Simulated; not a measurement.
# Phonon-limited resistivity of TaS2 (R-3m), part 4 of 5

Aim: how strongly do electrons couple to phonons in TaS2 (R-3m), and what resistivity does that give?

DFT PBEsol, scalar-relativistic, plane waves, PAW.

So far, coupling constant λ: step 5 (resistivity: q 2×2×2, k 6×6×6, scattering 8×8×8) 0.769. Also log mean phonon energy ħω_log (meV): step 5 14.9. The relaxed cell has a = 3.321, c = 18.419 Å (conventional setting).

### Step 7. Resistivity: Fermi–Dirac smearing of 0.25 eV (continued)

300 K. The cumulative share of the conductivity by mean free path:

| mean free path (nm) | along x | along z |
| --- | --- | --- |
| 0.562 | 0.00257 | 0.00854 |
| 0.631 | 0.00349 | 0.00874 |
| 0.708 | 0.00433 | 0.00934 |
| 0.794 | 0.0128 | 0.0262 |
| 0.891 | 0.0583 | 0.0823 |
| 1 | 0.152 | 0.168 |
| 1.12 | 0.236 | 0.271 |
| 1.26 | 0.319 | 0.442 |
| 1.41 | 0.397 | 0.651 |
| 1.58 | 0.474 | 0.693 |
| 1.78 | 0.606 | 0.768 |
| 2.00 | 0.761 | 0.838 |
| 2.24 | 0.935 | 0.933 |
| 2.51 | 0.997 | 0.994 |

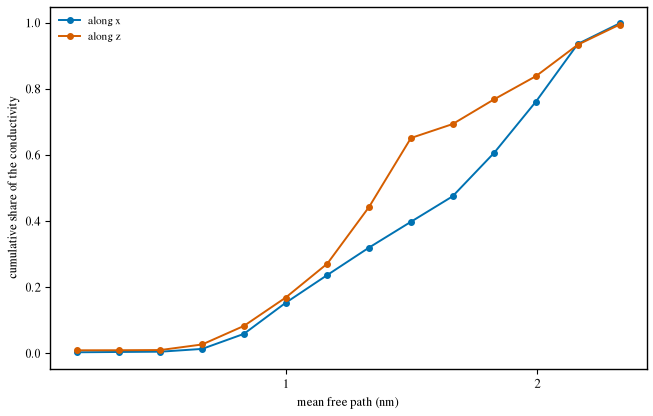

Cumulative share of the conductivity against mean free path.

Resistivity by mesh:

| mesh | T (K) | mean rho (μΩ cm) |
| --- | --- | --- |
| 12x12x12 | 20 | 1.835 |
| 12x12x12 | 300 | 209.7 |
| 12x12x12 | 800 | 582.6 |
| 6x6x6 | 20 | 2.154 |
| 6x6x6 | 300 | 275.7 |
| 6x6x6 | 800 | 749.9 |
| 3x3x3 | 20 | 2.123 |
| 3x3x3 | 300 | 298.7 |
| 3x3x3 | 800 | 681.1 |

Rigid bands, phonons held. The density of states per spin and coupling constant by shift of the Fermi level:

| shift of the Fermi level (eV) | N (states/eV a spin) | λ |
| --- | --- | --- |
| -0.12 | 0.610 | 1.05 |
| -0.10 | 0.623 | 1.07 |
| -0.08 | 0.638 | 1.11 |
| -0.06 | 0.653 | 1.13 |
| -0.04 | 0.679 | 1.17 |
| -0.02 | 0.708 | 1.20 |
| 0.00 | 0.874 | 1.27 |
| 0.02 | 0.777 | 1.27 |
| 0.04 | 0.793 | 1.30 |
| 0.06 | 0.894 | 1.41 |
| 0.08 | 0.815 | 1.35 |
| 0.10 | 0.802 | 1.35 |
| 0.12 | 0.805 | 1.37 |

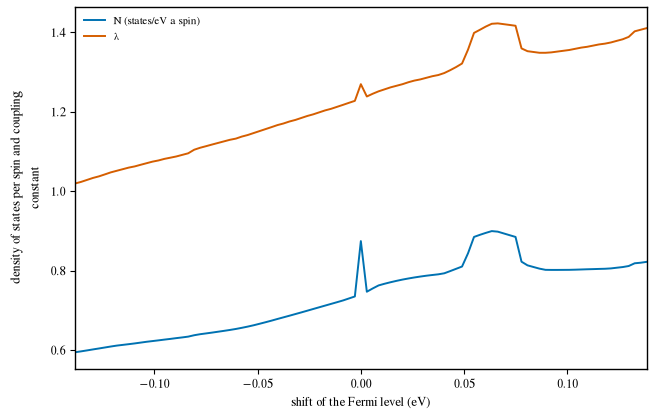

Density of states per spin and coupling constant, plotted against shift of the Fermi level.

Share of the Fermi-level states against lambda of a state:

| lambda of a state | share of the Fermi-level states |
| --- | --- |
| 0.730 | 0.155 |
| 0.799 | 0.0054 |
| 0.868 | 0.141 |
| 0.937 | 0.0516 |
| 1.010 | 0.0245 |
| 1.070 | 0.0735 |
| 1.140 | 0.128 |
| 1.210 | 0.0471 |
| 1.280 | 0.0245 |
| 1.350 | 0.0348 |
| 1.420 | 0.0176 |
| 1.490 | 0.0217 |
| 1.560 | 0.0199 |
| 1.630 | 0.0027 |
| 1.700 | 0.0084 |
| 1.760 | 0.0072 |
| 1.830 | 0.0151 |
| 1.900 | 0.034 |
| 1.970 | 0.0668 |
| 2.040 | 0.0996 |
| 2.110 | 0.0208 |
| 2.180 | 0 |
| 2.250 | 0 |
| 2.320 | 4.0e-4 |

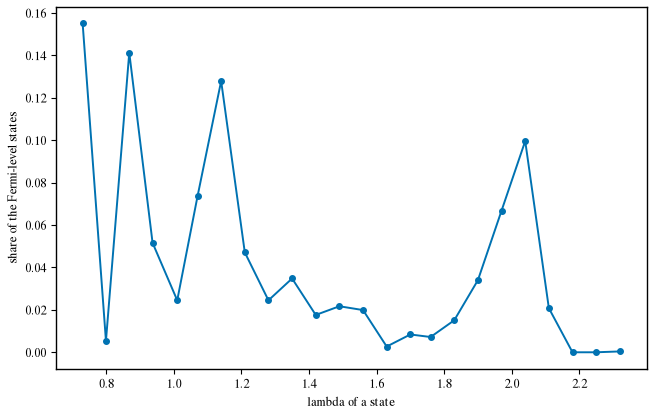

Share of the Fermi-level states against lambda of a state.

No LO-TO term; unit eigenvectors of the mass-weighted matrix. The modes at Γ (shares of kinetic energy by element, %):

| mode | frequency (cm⁻¹) | symmetry | Ta % | S % |
| --- | --- | --- | --- | --- |
| 1 | 0.0 | unnamed | 74 | 26 |
| 2 | 0.0 | unnamed | 74 | 26 |
| 3 | 0.0 | unnamed | 74 | 26 |
| 4 | 210.3 | Eu | 26 | 74 |
| 5 | 210.3 | Eu | 26 | 74 |
| 6 | 262.8 | Eg | 0 | 100 |
| 7 | 262.8 | Eg | 0 | 100 |
| 8 | 365.5 | unnamed | 26 | 74 |
| 9 | 365.6 | unnamed | 0 | 100 |

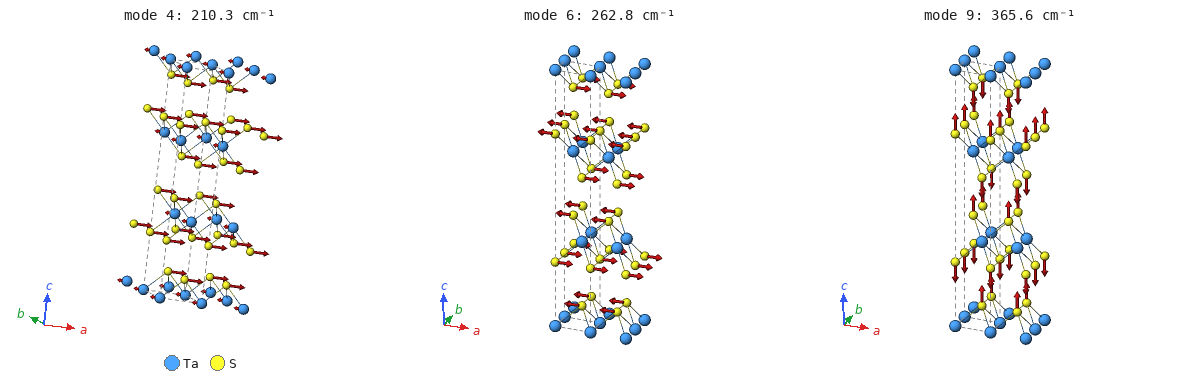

Displacement patterns of modes 4, 6 and 9 at Γ; arrows are exaggerated. Bonds to atoms that aren't drawn are left out. 2×2×1 conventional cells are drawn. Some periodic images of atoms are drawn too.

Harmonic mean-square displacement, third of the trace. U eq, by row:

| T (K) | Ta1 U_eq (Å²) | S2 U_eq (Å²) | S3 U_eq (Å²) |
| --- | --- | --- | --- |
| 0 | 0.00128 | 0.00226 | 0.00226 |
| 100 | 0.00392 | 0.00421 | 0.00421 |
| 300 | 0.0112 | 0.01002 | 0.01002 |
| 600 | 0.0223 | 0.01943 | 0.01943 |

Some states were left unconverged by the eigensolver. By its own test the run is not converged in the mesh. λ = 1.27 and 210 μΩ cm at 300 K, against 0.769 and 139 in the run with q 2×2×2, k 6×6×6, scattering 8×8×8 (+65.1 % and +50.5 %). N(E_F) moves by +12.8 % and the coupling-weighted phonon energy by -19.7 %; λ goes as N/ω², which would give +74.8 % if the matrix elements stayed. The run's own test puts 34 % between its two finest meshes on the component of the resistivity at 300 K that moves most. A wide smearing, an electronic temperature of thousands of kelvin, holds the lattice stable and may only mask the instability.

### Step 8. Couplings at the supercell's wavevectors: supercell 2×2×2, k 10×10×10, scattering 12×12×12

Displaced supercells give the couplings at their own wavevectors under any functional, without linear response.

Input file input.yaml:

```yaml
crystal:
  lattice:
    - [1.6604594015, 0.9586666824, 6.1395837912]
    - [-1.6604594015, 0.9586666824, 6.1395837912]
    - [0.0, -1.9173333648, 6.1395837912]
  atoms:
    - { symbol: Ta, position: [0.0, 0.0, 0.0] }
    - { symbol: S, position: [0.2497989852, 0.2497989852, 0.2497989852] }
    - { symbol: S, position: [0.7502010148, 0.7502010148, 0.7502010148] }
kpoints:
  mp_grid: { grid: [10, 10, 10] }
hamiltonian:
  xc: pbesol
scf:
  occupations: { method: methfessel_paxton, width: 0.2 }
output:
  eigenvalues: true
phonons:
  method: fd
  supercell: [2, 2, 2]
  temperatures: { t_max: 1000, t_step: 50 }
  qpath:
    path:
      - [[0.0, 0.0, 0.0], [0.5, 0.5, 0.5], [0.81707911, 0.18292089, 0.5]]
      - [[0.5, -0.18292089, 0.18292089], [0.5, 0.0, 0.0], [0.0, 0.0, 0.0], [0.34146044, -0.34146044, 0.0]]
      - [[0.65853956, 0.0, 0.34146044], [0.5, 0.0, 0.5], [0.0, 0.0, 0.0]]
    npoints: 10
  commensurate_couplings: { mesh: [12, 12, 12] }
```

Launch:

```
$ dft run input.yaml --threads 4 --pin off --max-ram 10240MiB --backend cpu --events-out ev --progress --plain --runs-dir out
```

Numbers of over 12 decimals in the logs are rounded to 6 here.

The log of the run:

```text
[...]
Crystal: 24 atoms, lattice volume = 469.111 Å³
Basis set: ecut = 420 eV, 9185 PW (Γ), exchange–correlation on 180×180×180 points (8 copies of the dense FFT grid, shifted against one another)
Bands: 136, of which v1, the nominal top of the filled ones, is band 100 counted from 1 (99 counted from 0)
Symmetry: 96 space group operations
k-points: 19 of 125
[...]
SCF iter   1: F=—  HF=-92636.516970 eV  |F-HF|=—  |Δ(HF+E_count)|=         —  Δρ=1.68e-8  dr2=1.46e-12  ethr=1.00e-12  ⟨swp⟩=3.0  Hψ=6391  notcnv=0
[...]
SCF iter   2: F=-92636.516970 eV  HF=-92636.516970 eV  |F-HF|=1.46e-11  |Δ(HF+E_count)|=  2.91e-11  S|Δr|=    0.00e0  Δρ=8.76e-9  dr2=1.23e-12  ethr=1.00e-12  ⟨swp⟩=3.0  Hψ=5685  notcnv=0
SCF 1 converged in 2 iterations: F = -92636.516970 eV  dr2 = 1.23e-12
[...]
Crystal: 3 atoms, lattice volume = 58.639 Å³
Basis set: ecut = 420 eV, 1179 PW (Γ), exchange–correlation on 90×90×90 points (8 copies of the dense FFT grid, shifted against one another)
Bands: 17, of which v1, the nominal top of the filled ones, is band 13 counted from 1 (12 counted from 0)
Symmetry: 12 space group operations
k-points: 116 of 1000
[...]
SCF iter   1: F=—  HF=-11579.572036 eV  |F-HF|=—  |Δ(HF+E_count)|=         —  Δρ=5.83e-3  dr2=3.61e-2  ethr=1.77e-3  ⟨swp⟩=5.0  Hψ=10645  notcnv=0
[...]
SCF iter   8: F=-11579.564621 eV  HF=-11579.564621 eV  |F-HF|=3.64e-12  |Δ(HF+E_count)|=  5.28e-11  S|Δr|=    0.00e0  Δρ=8.20e-8  dr2=3.45e-12  ethr=1.00e-12  ⟨swp⟩=2.8  Hψ=4080  notcnv=0
SCF 2 converged in 8 iterations: F = -11579.564621 eV  dr2 = 3.45e-12
[...]
Symmetry: 2 space group operations
k-points: 39 of 125 (time reversal used)
[...]
SCF iter   7: F=-92636.516929 eV  HF=-92636.516929 eV  |F-HF|=4.37e-11  |Δ(HF+E_count)|=    0.00e0  S|Δr|=    0.00e0  Δρ=3.21e-8  dr2=2.63e-12  ethr=1.00e-12  ⟨swp⟩=6.0  Hψ=22721  notcnv=0
SCF 3 converged in 7 iterations: F = -92636.516929 eV  dr2 = 2.63e-12
[...]
SCF iter   7: F=-92636.516959 eV  HF=-92636.516959 eV  |F-HF|=1.46e-11  |Δ(HF+E_count)|=    0.00e0  S|Δr|=    0.00e0  Δρ=2.26e-8  dr2=2.74e-12  ethr=1.00e-12  ⟨swp⟩=5.9  Hψ=21188  notcnv=0
SCF 4 converged in 7 iterations: F = -92636.516959 eV  dr2 = 2.74e-12
[...]
SCF iter   5: F=-92636.516917 eV  HF=-92636.516917 eV  |F-HF|=0.00e0  |Δ(HF+E_count)|=  2.91e-11  S|Δr|=    0.00e0  Δρ=9.85e-9  dr2=1.02e-12  ethr=1.00e-12  ⟨swp⟩=4.8  Hψ=21393  notcnv=0
SCF 5 converged in 5 iterations: F = -92636.516917 eV  dr2 = 1.02e-12
[...]
SCF converged after 2 iterations
[...]
Free energy (F): -92636.516970 eV
[...]
Internal energy: -92636.536211 eV  (E = F + TS)
E sigma→0 (E₀):  -92636.521781 eV
Entropy (-TS):   0.019240 eV (0.802 meV/atom)
Fermi energy:    10.032739 eV
[...]
--- Forces (eV/Å), atoms counted from 1 ---
  atom   1  Ta    -0.00000000    -0.00000000     0.00000000
  atom   2  S      0.00000000    -0.00000000     0.01432356
  atom   3  S     -0.00000000     0.00000000    -0.01432356
  atom   4  Ta    -0.00000000     0.00000000    -0.00000000
  atom   5  S     -0.00000000     0.00000000     0.01432356
  atom   6  S     -0.00000000     0.00000000    -0.01432356
  atom   7  Ta     0.00000000    -0.00000000    -0.00000000
  atom   8  S      0.00000000    -0.00000000     0.01432356
  atom   9  S     -0.00000000     0.00000000    -0.01432356
  atom  10  Ta     0.00000000     0.00000000     0.00000000
  atom  11  S      0.00000000    -0.00000000     0.01432356
  atom  12  S      0.00000000     0.00000000    -0.01432356
  atom  13  Ta    -0.00000000    -0.00000000    -0.00000000
  atom  14  S     -0.00000000    -0.00000000     0.01432356
  atom  15  S     -0.00000000     0.00000000    -0.01432356
  atom  16  Ta    -0.00000000     0.00000000    -0.00000000
  atom  17  S     -0.00000000    -0.00000000     0.01432356
  atom  18  S     -0.00000000     0.00000000    -0.01432356
  atom  19  Ta    -0.00000000    -0.00000000     0.00000000
  atom  20  S     -0.00000000    -0.00000000     0.01432356
  atom  21  S      0.00000000    -0.00000000    -0.01432356
  atom  22  Ta     0.00000000    -0.00000000    -0.00000000
  atom  23  S     -0.00000000    -0.00000000     0.01432356
  atom  24  S     -0.00000000     0.00000000    -0.01432356
  max |Σ_I F_I| component: 3.12e-17 eV/Å
--- Band table (eV; the first three rows and the last of 19) ---
  k-point 0: bands = [... 96 lower, 9.0861, 9.0861, 9.4426, 9.4426, 9.5548, 9.5548, 10.0754, 10.2476, ... 32 higher]
  k-point 1: bands = [... 96 lower, 8.9608, 9.1511, 9.4852, 9.4852, 9.7673, 9.7673, 10.0601, 10.3213, ... 32 higher]
  k-point 2: bands = [... 96 lower, 9.2886, 9.3593, 9.7385, 9.8866, 10.5158, 10.5158, 10.5830, 10.5830, ... 32 higher]
  k-point 18: bands = [... 96 lower, 8.9595, 9.1899, 9.5755, 9.5755, 9.6977, 9.6977, 10.2071, 10.3431, ... 32 higher]
--- Phonons: 3 displaced members + reference (amplitude 0.0025 Å, Σ member SCF iterations 19) ---
  symmetry images taken by strict's conditions (phonons.symmetry_images: auto; settled by the electron–phonon couplings asked for (phonons.commensurate_couplings))
  ASR residual: 1.744e-4 → 0.000e0 eV/Å²; symmetrization residual: 1.242e-4 eV/Å²
  largest component of a force at the reference: 1.4e-2 eV/Å
  ASR residual per site (eV/Å²): 1.74e-4 2.22e-5 2.22e-5
  Γ frequencies (cm⁻¹): 0.00 0.00 0.00 221.58 221.58 269.77 269.77 372.50 373.00
[...]
--- Electron–phonon couplings at the supercell's wavevectors ---
  state of the undisplaced supercell: not shown to be the lowest
  width 0.149 eV: 0.5553 states/eV per spin and cell of the deck; 2.9 effective pairs of levels carry the sum of the wavevector with the fewest (too few for a mean over the Fermi surface: type a denser kpoints.mp_grid, or phonons.commensurate_couplings.mesh where the run serves it)
[...]
the sum of the mean-square elements of a wavevector's modes changes by up to 32 % from one width to the next
  largest symmetry spillage (the part of a state that a symmetry operation carries out of the states read, times the state's relative weight): 3.8e-15; largest part of a state at the Fermi level at other wavevectors: 3.1e-15; largest part that the displaced supercells' bands leave out of one (if empty, times its weight): 1.8e-6; largest element of a rigid motion over the largest of one site's: 4.6e-15
--- Electron–phonon couplings at the supercell's wavevectors, on the mesh [12, 12, 12] ---
  state of the deck's cell: not shown to be the lowest (behind its own solve no lower one is searched for)
  the Fermi level of this mesh's own levels, counted from the SCF's: 0.0609 eV
[...]
```

Run time: 2.8 min. Hardware: 4 threads of Arm Neoverse V2, shared host; peak memory 3.5 GiB.

Numbers from this step:

```yaml
zero_point_energy: 0.1302 eV/cell
highest_frequency_solved_or_plainly_interpolated: 381.3 cm⁻¹
debye_temperature_second_moment: 475 K
```

(Part 4 of 5 ends here.)

[Logs are printed without paths, hosts, clocks, repeated set-up lines and the standing remarks that a program may print on its own settings, such as how far it seeks lower states.]

[Hosts, paths, dates, database ids (printed as entryN), source tags and the programs' standing remarks are cut or masked in the printed files.]
